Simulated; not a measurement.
# RuN₂ (singlet): PBE, r2SCAN, PBE0, B3LYP, wB97M-V, B2PLYP, RKS PBE0, RPA-PBE over displaced geometries, def2-SVP, part 2 of 3

Gaussian basis; def2-SVP, all electrons in the functionals, frozen cores in the correlation of double hybrids and RPA.

## Step 10: PBE0, displaced geometry v2

Input file in.yaml:

```yaml
crystal:
  periodic: [false, false, false]
  atoms:
    - {symbol: Ru, position_ang: [0.084376, 0.005225, 1.569398]}
    - {symbol: N, position_ang: [-0.080498, 0.013599, -0.219609]}
    - {symbol: N, position_ang: [-0.003878, -0.018825, -1.349789]}
basis:
  gaussian: {orbitals: def2-SVP}
magnetization: {spin_polarized: true, initial_magnetization: 0}
hamiltonian: {xc: {name: PBE0}}
output: {orbitals: {seedname: orbitals}}
```

Launch:

```
$ dft run in.yaml --threads 1 --pin off --events-out ev --progress --plain --max-ram 2393MiB
```

Log (excerpt; [...] marks lines left out):

```text
Functional definition: PBE0
  name "PBE0"
  cite "Adamo & Barone, J. Chem. Phys. 110, 6158 (1999) doi:10.1063/1.478522"
  cite "Perdew, Burke & Ernzerhof, Phys. Rev. Lett. 77, 3865 (1996) doi:10.1103/PhysRevLett.77.3865"
  parent pbe
[...]
616 factors; integrals over basis functions are off by at most 1.3e-3 eV
[...]
mean field -5553.77730586 eV, -204.0975515049 hartree, gradient 3.2e-6 eV, S^2 1.001093; 11 other end points of the search recorded, 0 dependent functions left out
reference -5553.77733514 eV, -204.0975525810 hartree; 15, 15 occupied and 44, 44 virtual orbitals, 616 factors
Total energy: -5553.77733514 eV, -204.0975525810 hartree
```

It took 37 s on 1 thread of Arm Neoverse V2, shared host.

From the report: ⟨S²⟩ of the determinant 1.001 (pure singlet: 0.00). The determinant is far from a pure spin state, so its energy mixes those of several spin states (harmless only where they are near-degenerate, as at dissociation).

From charge 0, singlet: +37.0 meV.

The fields below are evaluated on a grid from the run's orbitals.

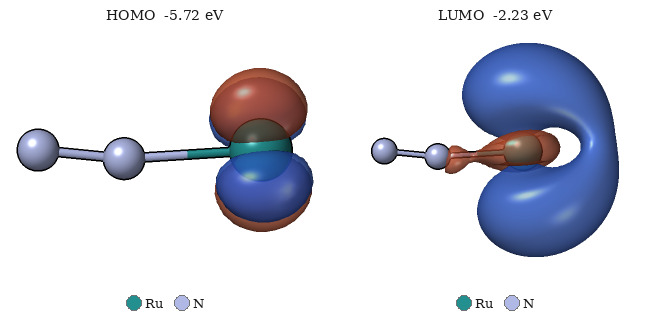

Frontier orbitals at PBE0/def2-SVP (alpha spin); each surface holds 70 % of the orbital's density, blue and red mark the sign.

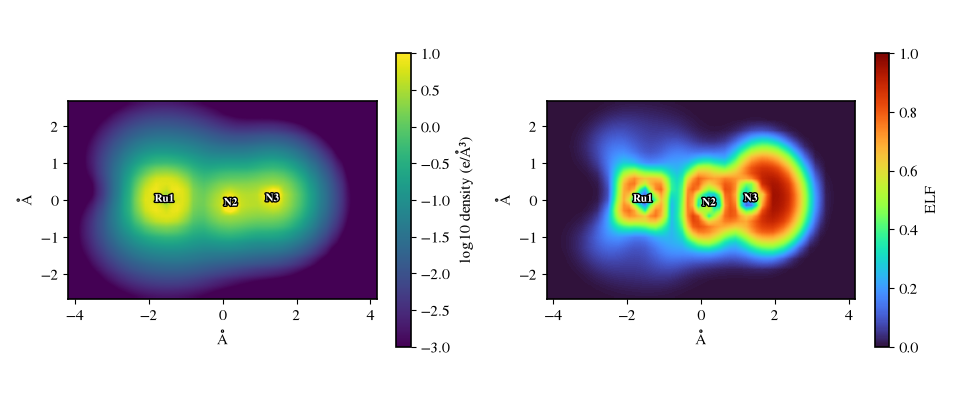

Density (left) and ELF (right) in a plane through or near 3 of the atoms.

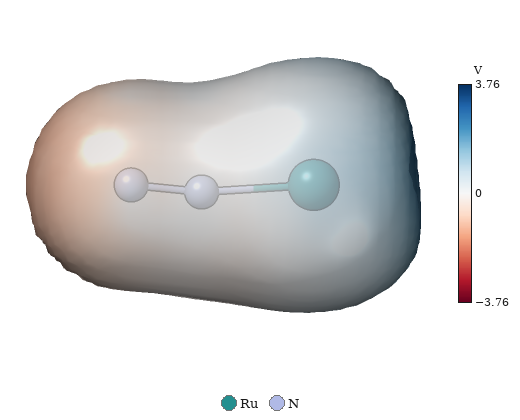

Electrostatic potential on the surface of density 0.002 e/bohr³; red is low, blue high. It runs from -1.24 V near N3 to 3.76 V near Ru1.

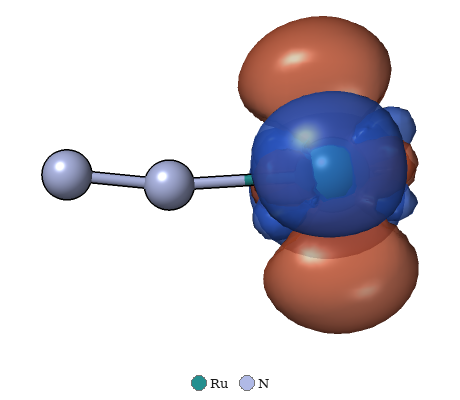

Spin density at ±0.03 e/Å³ (alpha excess blue, beta excess red).

## Step 11: B3LYP, charge 0, singlet

Input file in.yaml:

```yaml
crystal:
  periodic: [false, false, false]
  atoms:
    - {symbol: Ru, position_ang: [0.000000, 0.000000, 1.574400]}
    - {symbol: N, position_ang: [0.000000, 0.000000, -0.226200]}
    - {symbol: N, position_ang: [0.000000, 0.000000, -1.348200]}
basis:
  gaussian: {orbitals: def2-SVP}
magnetization: {spin_polarized: true, initial_magnetization: 0}
hamiltonian: {xc: {name: B3LYP}}
```

The command is unchanged.

Log (excerpt; [...] marks lines left out):

```text
Functional definition: B3LYP
  name "B3LYP"
  cite "Stephens, Devlin, Chabalowski & Frisch, J. Phys. Chem. 98, 11623 (1994) doi:10.1021/j100096a001"
  cite "Becke, Phys. Rev. A 38, 3098 (1988) doi:10.1103/PhysRevA.38.3098"
  cite "Lee, Yang & Parr, Phys. Rev. B 37, 785 (1988) doi:10.1103/PhysRevB.37.785"
  cite "Vosko, Wilk & Nusair, Can. J. Phys. 58, 1200 (1980) doi:10.1139/p80-159"
[...]
616 factors; integrals over basis functions are off by at most 1.2e-3 eV
[...]
mean field -5558.44617869 eV, -204.2691294167 hartree, gradient 4.6e-6 eV, S^2 1.000532; 14 other end points of the search recorded, 0 dependent functions left out
reference -5558.44637545 eV, -204.2691366476 hartree; 15, 15 occupied and 44, 44 virtual orbitals, 616 factors
Total energy: -5558.44637545 eV, -204.2691366476 hartree
```

It took 19 s on 1 thread of Arm Neoverse V2, shared host.

From the report: ⟨S²⟩ of the determinant 1.001 (pure singlet: 0.00). The determinant is far from a pure spin state, so its energy mixes those of several spin states (harmless only where they are near-degenerate, as at dissociation).

## Step 12: B3LYP, displaced geometry v1

Input file in.yaml:

```yaml
crystal:
  periodic: [false, false, false]
  atoms:
    - {symbol: Ru, position_ang: [-0.015433, -0.009008, 1.596040]}
    - {symbol: N, position_ang: [-0.016266, -0.025151, -0.215713]}
    - {symbol: N, position_ang: [0.031698, 0.034159, -1.380327]}
basis:
  gaussian: {orbitals: def2-SVP}
magnetization: {spin_polarized: true, initial_magnetization: 0}
hamiltonian: {xc: {name: B3LYP}}
```

Same command.

Log (excerpt; [...] marks lines left out):

```text
Functional definition: B3LYP
  name "B3LYP"
  cite "Stephens, Devlin, Chabalowski & Frisch, J. Phys. Chem. 98, 11623 (1994) doi:10.1021/j100096a001"
  cite "Becke, Phys. Rev. A 38, 3098 (1988) doi:10.1103/PhysRevA.38.3098"
  cite "Lee, Yang & Parr, Phys. Rev. B 37, 785 (1988) doi:10.1103/PhysRevB.37.785"
  cite "Vosko, Wilk & Nusair, Can. J. Phys. 58, 1200 (1980) doi:10.1139/p80-159"
[...]
614 factors; integrals over basis functions are off by at most 1.6e-3 eV
[...]
mean field -5558.37006971 eV, -204.2663324633 hartree, gradient 9.3e-7 eV, S^2 1.000840; 13 other end points of the search recorded, 0 dependent functions left out
reference -5558.37026734 eV, -204.2663397262 hartree; 15, 15 occupied and 44, 44 virtual orbitals, 614 factors
Total energy: -5558.37026734 eV, -204.2663397262 hartree
```

Wall time 47 s (1 thread of Arm Neoverse V2, shared host).

From the report: ⟨S²⟩ of the determinant 1.001 (pure singlet: 0.00). The determinant is far from a pure spin state, so its energy mixes those of several spin states (harmless only where they are near-degenerate, as at dissociation).

From charge 0, singlet: +76.1 meV.

## Step 13: B3LYP, displaced geometry v2

Input file in.yaml:

```yaml
crystal:
  periodic: [false, false, false]
  atoms:
    - {symbol: Ru, position_ang: [0.084376, 0.005225, 1.569398]}
    - {symbol: N, position_ang: [-0.080498, 0.013599, -0.219609]}
    - {symbol: N, position_ang: [-0.003878, -0.018825, -1.349789]}
basis:
  gaussian: {orbitals: def2-SVP}
magnetization: {spin_polarized: true, initial_magnetization: 0}
hamiltonian: {xc: {name: B3LYP}}
```

Same command.

Log (excerpt; [...] marks lines left out):

```text
Functional definition: B3LYP
  name "B3LYP"
  cite "Stephens, Devlin, Chabalowski & Frisch, J. Phys. Chem. 98, 11623 (1994) doi:10.1021/j100096a001"
  cite "Becke, Phys. Rev. A 38, 3098 (1988) doi:10.1103/PhysRevA.38.3098"
  cite "Lee, Yang & Parr, Phys. Rev. B 37, 785 (1988) doi:10.1103/PhysRevB.37.785"
  cite "Vosko, Wilk & Nusair, Can. J. Phys. 58, 1200 (1980) doi:10.1139/p80-159"
[...]
616 factors; integrals over basis functions are off by at most 1.3e-3 eV
[...]
mean field -5558.41397304 eV, -204.2679458810 hartree, gradient 2.8e-6 eV, S^2 1.000679; 16 other end points of the search recorded, 0 dependent functions left out
reference -5558.41417021 eV, -204.2679531267 hartree; 15, 15 occupied and 44, 44 virtual orbitals, 616 factors
Total energy: -5558.41417021 eV, -204.2679531267 hartree
```

Wall time 71 s (1 thread of Arm Neoverse V2, shared host).

From the report: ⟨S²⟩ of the determinant 1.001 (pure singlet: 0.00). The determinant is far from a pure spin state, so its energy mixes those of several spin states (harmless only where they are near-degenerate, as at dissociation).

From charge 0, singlet: +32.2 meV.

## Step 14: wB97M-V, charge 0, singlet

Input file in.yaml:

```yaml
crystal:
  periodic: [false, false, false]
  atoms:
    - {symbol: Ru, position_ang: [0.000000, 0.000000, 1.574400]}
    - {symbol: N, position_ang: [0.000000, 0.000000, -0.226200]}
    - {symbol: N, position_ang: [0.000000, 0.000000, -1.348200]}
basis:
  gaussian: {orbitals: def2-SVP}
magnetization: {spin_polarized: true, initial_magnetization: 0}
hamiltonian: {xc: {name: wB97M-V}}
output: {forces: true, orbitals: {seedname: orbitals}}
```

Launched as before.

Log:

```text
Functional definition: wB97M-V
  name "wB97M-V"
  cite "Mardirossian & Head-Gordon, J. Chem. Phys. 144, 214110 (2016) doi:10.1063/1.4952647"
  cite "Becke, J. Chem. Phys. 107, 8554 (1997) doi:10.1063/1.475007"
  cite "Vydrov & Van Voorhis, J. Chem. Phys. 133, 244103 (2010) doi:10.1063/1.3521275"
  # Of w^i u^j: cxij and so on, Table III.
  parameter omega = 0.3/bohr
  parameter cx = 0.15
  parameter cx01 = 1.007
  parameter cx10 = 0.259
  parameter css00 = 0.443
  parameter css04 = -1.437
  parameter css10 = -4.535
  parameter css20 = -3.390
  parameter css43 = 4.278
  parameter cos00 = 1.000
  parameter cos10 = 1.358
  parameter cos20 = 2.924
  parameter cos21 = -8.812
  parameter cos60 = -1.390
  parameter cos61 = 9.142
  parameter b = 6.0
  parameter c = 0.01
  gx(w, u) = 1 - cx + cx01*u + cx10*w
  gss(w, u) = css00 + css04*u^4 + css10*w + css20*w^2 + css43*w^4*u^3
  gos(w, u) = cos00 + cos10*w + (cos20 + cos21*u)*w^2 + (cos60 + cos61*u)*w^6
  exchange = spin_sum(e_x_unif_sr(omega)*gx(b97_w, b97_u_x)) + cx*exact_x_sr(omega) + exact_x_lr(omega)
  correlation = spin_sum(e_c_pw_mod_same_spin*gss(b97_w, b97_u_same))
      + integral(e_c_pw_mod_opposite_spin*gos(b97_w_opposite, b97_u_opposite)) + vv10(b, c)
616 factors; integrals over basis functions are off by at most 1.2e-3 eV
140 factors; integrals over basis functions are off by at most 1.9e-5 eV
mean field evaluation 1: about -5548.2978 eV, gradient 3.1e1 eV
mean field evaluation 2: about -5535.9611 eV, gradient 6.5e1 eV
mean field evaluation 4: about -5553.1169 eV, gradient 3.1e0 eV
mean field evaluation 8: about -5553.2538 eV, gradient 4.6e-1 eV
mean field evaluation 16: about -5553.2555 eV, gradient 3.0e-3 eV
mean field evaluation 32: about -5553.3917 eV, gradient 9.9e-1 eV
mean field evaluation 64: about -5554.0764 eV, gradient 7.4e-1 eV
mean field -5554.08141316 eV, -204.1087272420 hartree, gradient 1.5e-6 eV, S^2 0.999500; 9 other end points of the search recorded, 0 dependent functions left out
the calculation of the forces begins
reference -5554.08145817 eV, -204.1087288961 hartree; 15, 15 occupied and 44, 44 virtual orbitals, 616 factors
Total energy: -5554.08145817 eV, -204.1087288961 hartree
Atom 0 at     0.000000     0.000000     1.574400 Å, force     0.000000     0.000000     1.879152 eV/Å
Atom 1 at     0.000000     0.000000    -0.226200 Å, force     0.000000    -0.000000    -2.345040 eV/Å
Atom 2 at     0.000000     0.000000    -1.348200 Å, force     0.000000     0.000000     0.465888 eV/Å
Dipole moment:     0.000000     0.000000     0.609075 e Å
```

It took 82 s on 1 thread of Arm Neoverse V2, shared host; peak memory 0.28 GiB.

From the report: ⟨S²⟩ of the determinant 1.000 (pure singlet: 0.00). The determinant is far from a pure spin state, so its energy mixes those of several spin states (harmless only where they are near-degenerate, as at dissociation).

## Step 15: wB97M-V, displaced geometry v1

Input file in.yaml:

```yaml
crystal:
  periodic: [false, false, false]
  atoms:
    - {symbol: Ru, position_ang: [-0.015433, -0.009008, 1.596040]}
    - {symbol: N, position_ang: [-0.016266, -0.025151, -0.215713]}
    - {symbol: N, position_ang: [0.031698, 0.034159, -1.380327]}
basis:
  gaussian: {orbitals: def2-SVP}
magnetization: {spin_polarized: true, initial_magnetization: 0}
hamiltonian: {xc: {name: wB97M-V}}
output: {orbitals: {seedname: orbitals}}
```

The command is unchanged.

Log (excerpt; [...] marks lines left out):

```text
Functional definition: wB97M-V
  name "wB97M-V"
  cite "Mardirossian & Head-Gordon, J. Chem. Phys. 144, 214110 (2016) doi:10.1063/1.4952647"
  cite "Becke, J. Chem. Phys. 107, 8554 (1997) doi:10.1063/1.475007"
  cite "Vydrov & Van Voorhis, J. Chem. Phys. 133, 244103 (2010) doi:10.1063/1.3521275"
  # Of w^i u^j: cxij and so on, Table III.
[...]
  gx(w, u) = 1 - cx + cx01*u + cx10*w
[...]
614 factors; integrals over basis functions are off by at most 1.6e-3 eV
140 factors; integrals over basis functions are off by at most 1.9e-5 eV
[...]
mean field -5553.94545018 eV, -204.1037306947 hartree, gradient 6.4e-6 eV, S^2 1.000233; 10 other end points of the search recorded, 0 dependent functions left out
reference -5553.94549531 eV, -204.1037323532 hartree; 15, 15 occupied and 44, 44 virtual orbitals, 614 factors
Total energy: -5553.94549531 eV, -204.1037323532 hartree
```

Wall time 3.9 min (1 thread of Arm Neoverse V2, shared host); peak memory 0.29 GiB.

From the report: ⟨S²⟩ of the determinant 1.000 (pure singlet: 0.00). The determinant is far from a pure spin state, so its energy mixes those of several spin states (harmless only where they are near-degenerate, as at dissociation).

From charge 0, singlet: +136.0 meV.

## Step 16: wB97M-V, displaced geometry v2

Input file in.yaml:

```yaml
crystal:
  periodic: [false, false, false]
  atoms:
    - {symbol: Ru, position_ang: [0.084376, 0.005225, 1.569398]}
    - {symbol: N, position_ang: [-0.080498, 0.013599, -0.219609]}
    - {symbol: N, position_ang: [-0.003878, -0.018825, -1.349789]}
basis:
  gaussian: {orbitals: def2-SVP}
magnetization: {spin_polarized: true, initial_magnetization: 0}
hamiltonian: {xc: {name: wB97M-V}}
output: {orbitals: {seedname: orbitals}}
```

Launched as before.

Log (excerpt; [...] marks lines left out):

```text
Functional definition: wB97M-V
  name "wB97M-V"
  cite "Mardirossian & Head-Gordon, J. Chem. Phys. 144, 214110 (2016) doi:10.1063/1.4952647"
  cite "Becke, J. Chem. Phys. 107, 8554 (1997) doi:10.1063/1.475007"
  cite "Vydrov & Van Voorhis, J. Chem. Phys. 133, 244103 (2010) doi:10.1063/1.3521275"
  # Of w^i u^j: cxij and so on, Table III.
[...]
  gx(w, u) = 1 - cx + cx01*u + cx10*w
[...]
616 factors; integrals over basis functions are off by at most 1.3e-3 eV
140 factors; integrals over basis functions are off by at most 1.8e-5 eV
[...]
mean field -5554.03402410 eV, -204.1069857261 hartree, gradient 4.6e-6 eV, S^2 0.999705; 10 other end points of the search recorded, 0 dependent functions left out
reference -5554.03406922 eV, -204.1069873844 hartree; 15, 15 occupied and 44, 44 virtual orbitals, 616 factors
Total energy: -5554.03406922 eV, -204.1069873844 hartree
```

Wall time 3.2 min (1 thread of Arm Neoverse V2, shared host); peak memory 0.28 GiB.

From the report: ⟨S²⟩ of the determinant 1.000 (pure singlet: 0.00). The determinant is far from a pure spin state, so its energy mixes those of several spin states (harmless only where they are near-degenerate, as at dissociation).

From charge 0, singlet: +47.4 meV.

## Step 17: B2PLYP, charge 0, singlet

Input file in.yaml:

```yaml
crystal:
  periodic: [false, false, false]
  atoms:
    - {symbol: Ru, position_ang: [0.000000, 0.000000, 1.574400]}
    - {symbol: N, position_ang: [0.000000, 0.000000, -0.226200]}
    - {symbol: N, position_ang: [0.000000, 0.000000, -1.348200]}
basis:
  gaussian: {orbitals: def2-SVP}
magnetization: {spin_polarized: true, initial_magnetization: 0}
hamiltonian: {xc: {name: B2PLYP}}
correlation: {electrons: outside_noble_gas}
```

The command is unchanged.

Log (excerpt; [...] marks lines left out):

```text
Functional definition: B2PLYP
  name "B2PLYP"
  cite "Grimme, J. Chem. Phys. 124, 034108 (2006) doi:10.1063/1.2148954"
  cite "Becke, Phys. Rev. A 38, 3098 (1988) doi:10.1103/PhysRevA.38.3098"
  cite "Lee, Yang & Parr, Phys. Rev. B 37, 785 (1988) doi:10.1103/PhysRevB.37.785"
[...]
616 factors; integrals over basis functions are off by at most 1.2e-3 eV
[...]
mean field -5544.30012847 eV, -203.7492716597 hartree, gradient 2.6e-6 eV, S^2 1.001978; 11 other end points of the search recorded, 0 dependent functions left out
6 core orbitals not correlated: weight in the atoms' cores, before any rotation towards them, 0.998 or more for the frozen orbitals, at most 0.001 for the correlated occupied ones
reference -5544.30025354 eV, -203.7492762558 hartree; 9, 9 occupied and 44, 44 virtual orbitals, 616 factors
second order -18.41842165 eV of doubles, -0.00000000 eV of singles
Total energy: -5549.27322738 eV, -203.9320296738 hartree
```

Run time: 14 s. Hardware: 1 thread of Arm Neoverse V2, shared host.

From the report: ⟨S²⟩ of the determinant 1.002 (pure singlet: 0.00). The determinant is far from a pure spin state, so its energy mixes those of several spin states (harmless only where they are near-degenerate, as at dissociation).

(Part 2 of 3 ends here.)
